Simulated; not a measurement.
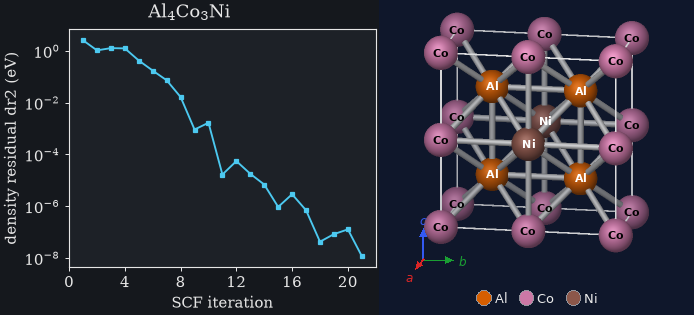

Beside the plot: the structure in its conventional cell.

The plot shows the SCF iterations of a calculation: density residual dr2. dr2 is the charge part; the magnetisation has a residual of its own.

Al4Co3Ni (8 atoms in the cell), run with an electronic-structure code.

```
crystal:
  lattice:
    - [2.8697262425, 0.0, 0.0]
    - [0.0, 5.6851933081, 0.0]
    - [0.0, 0.0, 5.7686622519]
  atoms:
    - { symbol: Al, position: [0.5, 0.2475264989, 0.2478689942] }
    - { symbol: Al, position: [0.5, 0.7524735011, 0.2478689942] }
    - { symbol: Al, position: [0.5, 0.2475264989, 0.7521310058] }
    - { symbol: Al, position: [0.5, 0.7524735011, 0.7521310058] }
    - { symbol: Co, position: [0.0, 0.0, 0.0], spin: 0.43 }
    - { symbol: Co, position: [0.0, 0.0, 0.5], spin: 0.43 }
    - { symbol: Co, position: [0.0, 0.5, 0.0], spin: -0.31 }
    - { symbol: Ni, position: [0.0, 0.5, 0.5] }
kpoints:
  mp_grid: { grid: [14, 8, 8] }
hamiltonian:
  xc: pbe
scf:
  occupations: { method: gaussian, width: 0.1 }
  mixing: { preconditioner: kerker_dos }
  algorithm: density_mixing
output:
  forces: true
  eigenvalues: true
  stress: true
magnetization:
  spin_polarized: true
accuracy: medium
```

Launched with:
```bash
dft run input.yaml --threads 1 --pin off --max-ram 2560MiB --backend cpu --events-out ev --progress --plain --runs-dir out
```

Q: Did the calculation converge?

A: It converged, after 21 iterations. The residual falls unevenly and jumps up by a factor of two or more twice on the way down.

The run behind this (8 atoms in its input) needed 4 min (wall time) on one thread of Intel Xeon at 2.7 GHz, with a peak memory of 1.4 GiB. The host was shared, and the program was a development build.
